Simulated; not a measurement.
# Preparing Al2O3 (R-3c) as a host crystal, part 3 of 3

Aim: the runs on the perfect crystal Al2O3 (R-3c) that a defect calculation needs first.

Plane-wave PAW DFT, PBEsol; relaxation of the defect-free supercell in its symmetry; PAW set soft_1 (the session's first sound run).

So far: Set-up; Defect free supercell relaxed in its symmetry; Defect free supercell relaxed from displaced atoms; Host on a dense mesh.

## 5. Defect free supercell at the zone centre

Level of this step: plane-wave PAW DFT, PBEsol; single point of the defect-free host, a test of the k-point sampling; PAW set soft_1.

System of this step: Al2O3 (R-3c). The cell holds 80 atoms: 32 Al and 48 O. Its edges and angles: a = 10.278 Å, b = 10.278 Å, c = 10.278 Å, α = 55.3°, β = 55.3°, γ = 55.3°.

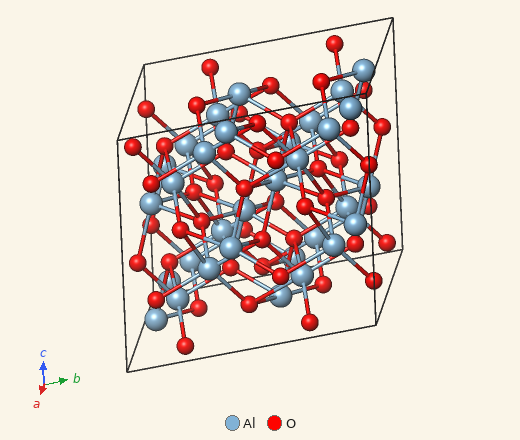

The cell of this step (aluminium light blue, oxygen red). Bonds to atoms that aren't drawn are left out.

Input file pristine.sampling_gamma/input.yaml:

```yaml
crystal:
  lattice:
    - [4.7733053271, 2.7558691155, 8.6752450701]
    - [-4.7733053271, 2.7558691155, 8.6752450701]
    - [0.0, -5.5117382311, 8.6752450701]
  atoms:
    - { symbol: Al, position: [0.3239765989, 0.3239765989, 0.3239765989] }
    - { symbol: Al, position: [0.4260234011, 0.4260234011, 0.4260234011] }
    - { symbol: Al, position: [0.0739765989, 0.0739765989, 0.0739765989] }
    - { symbol: Al, position: [0.1760234011, 0.1760234011, 0.1760234011] }
    - { symbol: O, position: [0.2220841528, 0.0279158472, 0.375] }
    - { symbol: O, position: [0.4720841528, 0.125, 0.2779158472] }
    - { symbol: O, position: [0.0279158472, 0.375, 0.2220841528] }
    - { symbol: O, position: [0.375, 0.2220841528, 0.0279158472] }
    - { symbol: O, position: [0.125, 0.2779158472, 0.4720841528] }
    - { symbol: O, position: [0.2779158472, 0.4720841528, 0.125] }
    - { symbol: Al, position: [0.3239765989, 0.3239765989, 0.8239765989] }
    - { symbol: Al, position: [0.4260234011, 0.4260234011, 0.9260234011] }
    - { symbol: Al, position: [0.0739765989, 0.0739765989, 0.5739765989] }
    - { symbol: Al, position: [0.1760234011, 0.1760234011, 0.6760234011] }
    - { symbol: O, position: [0.2220841528, 0.0279158472, 0.875] }
    - { symbol: O, position: [0.4720841528, 0.125, 0.7779158473] }
    - { symbol: O, position: [0.0279158472, 0.375, 0.7220841528] }
    - { symbol: O, position: [0.375, 0.2220841528, 0.5279158472] }
    - { symbol: O, position: [0.125, 0.2779158472, 0.9720841528] }
    - { symbol: O, position: [0.2779158472, 0.4720841528, 0.625] }
    - { symbol: Al, position: [0.3239765989, 0.8239765989, 0.3239765989] }
    - { symbol: Al, position: [0.4260234011, 0.9260234011, 0.4260234011] }
    - { symbol: Al, position: [0.0739765989, 0.5739765989, 0.0739765989] }
    - { symbol: Al, position: [0.1760234011, 0.6760234011, 0.1760234011] }
    - { symbol: O, position: [0.2220841528, 0.5279158472, 0.375] }
    - { symbol: O, position: [0.4720841528, 0.625, 0.2779158472] }
    - { symbol: O, position: [0.0279158472, 0.875, 0.2220841528] }
    - { symbol: O, position: [0.375, 0.7220841528, 0.0279158472] }
    - { symbol: O, position: [0.125, 0.7779158473, 0.4720841528] }
    - { symbol: O, position: [0.2779158472, 0.9720841528, 0.125] }
    - { symbol: Al, position: [0.3239765989, 0.8239765989, 0.8239765989] }
    - { symbol: Al, position: [0.4260234011, 0.9260234011, 0.9260234011] }
    - { symbol: Al, position: [0.0739765989, 0.5739765989, 0.5739765989] }
    - { symbol: Al, position: [0.1760234011, 0.6760234011, 0.6760234011] }
    - { symbol: O, position: [0.2220841528, 0.5279158472, 0.875] }
    - { symbol: O, position: [0.4720841528, 0.625, 0.7779158473] }
    - { symbol: O, position: [0.0279158472, 0.875, 0.7220841528] }
    - { symbol: O, position: [0.375, 0.7220841528, 0.5279158472] }
    - { symbol: O, position: [0.125, 0.7779158473, 0.9720841528] }
    - { symbol: O, position: [0.2779158472, 0.9720841528, 0.625] }
    - { symbol: Al, position: [0.8239765989, 0.3239765989, 0.3239765989] }
    - { symbol: Al, position: [0.9260234011, 0.4260234011, 0.4260234011] }
    - { symbol: Al, position: [0.5739765989, 0.0739765989, 0.0739765989] }
    - { symbol: Al, position: [0.6760234011, 0.1760234011, 0.1760234011] }
    - { symbol: O, position: [0.7220841528, 0.0279158472, 0.375] }
    - { symbol: O, position: [0.9720841528, 0.125, 0.2779158472] }
    - { symbol: O, position: [0.5279158472, 0.375, 0.2220841528] }
    - { symbol: O, position: [0.875, 0.2220841528, 0.0279158472] }
    - { symbol: O, position: [0.625, 0.2779158472, 0.4720841528] }
    - { symbol: O, position: [0.7779158473, 0.4720841528, 0.125] }
    - { symbol: Al, position: [0.8239765989, 0.3239765989, 0.8239765989] }
    - { symbol: Al, position: [0.9260234011, 0.4260234011, 0.9260234011] }
    - { symbol: Al, position: [0.5739765989, 0.0739765989, 0.5739765989] }
    - { symbol: Al, position: [0.6760234011, 0.1760234011, 0.6760234011] }
    - { symbol: O, position: [0.7220841528, 0.0279158472, 0.875] }
    - { symbol: O, position: [0.9720841528, 0.125, 0.7779158473] }
    - { symbol: O, position: [0.5279158472, 0.375, 0.7220841528] }
    - { symbol: O, position: [0.875, 0.2220841528, 0.5279158472] }
    - { symbol: O, position: [0.625, 0.2779158472, 0.9720841528] }
    - { symbol: O, position: [0.7779158473, 0.4720841528, 0.625] }
    - { symbol: Al, position: [0.8239765989, 0.8239765989, 0.3239765989] }
    - { symbol: Al, position: [0.9260234011, 0.9260234011, 0.4260234011] }
    - { symbol: Al, position: [0.5739765989, 0.5739765989, 0.0739765989] }
    - { symbol: Al, position: [0.6760234011, 0.6760234011, 0.1760234011] }
    - { symbol: O, position: [0.7220841528, 0.5279158472, 0.375] }
    - { symbol: O, position: [0.9720841528, 0.625, 0.2779158472] }
    - { symbol: O, position: [0.5279158472, 0.875, 0.2220841528] }
    - { symbol: O, position: [0.875, 0.7220841528, 0.0279158472] }
    - { symbol: O, position: [0.625, 0.7779158473, 0.4720841528] }
    - { symbol: O, position: [0.7779158473, 0.9720841528, 0.125] }
    - { symbol: Al, position: [0.8239765989, 0.8239765989, 0.8239765989] }
    - { symbol: Al, position: [0.9260234011, 0.9260234011, 0.9260234011] }
    - { symbol: Al, position: [0.5739765989, 0.5739765989, 0.5739765989] }
    - { symbol: Al, position: [0.6760234011, 0.6760234011, 0.6760234011] }
    - { symbol: O, position: [0.7220841528, 0.5279158472, 0.875] }
    - { symbol: O, position: [0.9720841528, 0.625, 0.7779158473] }
    - { symbol: O, position: [0.5279158472, 0.875, 0.7220841528] }
    - { symbol: O, position: [0.875, 0.7220841528, 0.5279158472] }
    - { symbol: O, position: [0.625, 0.7779158473, 0.9720841528] }
    - { symbol: O, position: [0.7779158473, 0.9720841528, 0.625] }
basis:
  ecutwfc: 420
  xc_grid: 2
hamiltonian:
  xc: pbesol
  pseudopotentials: { kind: paw, paw: { folder: soft_1 }, xc_functional: pbe }
kpoints:
  mp_grid: { grid: [1, 1, 1] }
scf:
  occupations: { method: fermi_dirac, width: 0.01 }
  max_iter: 100
  lower_state_search: "off"
checkpoint:
  write: "../pristine.sampling_gamma.run"
  compress: false
  write_wavefunctions: false
  write_every: 100000
```

Command:

```bash
dft run input.yaml --threads 8 --pin off --max-ram 18841MiB --backend cpu --events-out ev --progress --plain --runs-dir out
```

Numbers of over 12 decimals in the logs are rounded to 6 here.

The log of the run:

```text
[...]
Crystal: 80 atoms, lattice volume = 684.717 Å³
Basis set: ecut = 420 eV, 13355 PW (Γ), exchange–correlation on 144×144×144 points (8 copies of the dense FFT grid, shifted against one another)
Bands: 272, of which v1, the nominal top of the filled ones, is band 192 counted from 1 (191 counted from 0)
Symmetry: 96 space group operations
[...]
k-points: 1
[...]
SCF iter   1: F=—  HF=-43856.645326 eV  |F-HF|=—  |Δ(HF+E_count)|=         —  Δρ=1.18e-1  dr2=9.08e1  ethr=3.10e-3  ⟨swp⟩=6.0  Hψ=1155  notcnv=0  defer=34
[...]
SCF iter   8: F=-43830.696223 eV  HF=-43830.696223 eV  |F-HF|=5.68e-10  |Δ(HF+E_count)|=   3.49e-8  Δρ=5.08e-7  dr2=1.26e-9  ethr=2.56e-11  ⟨swp⟩=1.0  Hψ=494  notcnv=0
SCF 1 converged in 8 iterations: F = -43830.696223 eV  dr2 = 1.26e-9
[...]
SCF converged after 8 iterations
Free energy (F): -43830.696223 eV
[...]
Internal energy: -43830.696223 eV  (E = F + TS)
E sigma→0 (E₀):  -43830.696223 eV
Fermi energy:    10.530724 eV
[...]
```

It took 2.7 s on 8 threads of Arm Neoverse V1, shared host; peak memory 0.91 GiB; 17 s of CPU time.

## 6. Outcome

| Quantity | Value |
| --- | --- |
| supercell relaxed in its symmetry less the displaced and relaxed one | 0.000 eV |
| energy an atom at the zone centre alone less that on the dense mesh | 0.006 eV |

**Reading.** Step 3: The energy fell by 2.698 eV from the randomly displaced start; the atoms end within 0.005 Å of the sites as typed, once the mean shift is taken out. The displaced cell ends within 0.01 eV of the symmetric one relaxed in its symmetry, so no lower structure shows in this supercell. All at zero temperature.

[Logs are printed without paths, hosts, clocks, repeated set-up lines and the standing remarks that a program may print on its own settings, such as how far it seeks lower states.]

[Hosts, paths, dates, database ids (printed as entryN), source tags and the programs' standing remarks are cut or masked in the printed files.]

[Runs of the host that timed out are not shown.]

[For some hosts the program warned that the k-mesh of the response run may be too coarse for force constants and the static dielectric constant; such warnings are not always shown.]
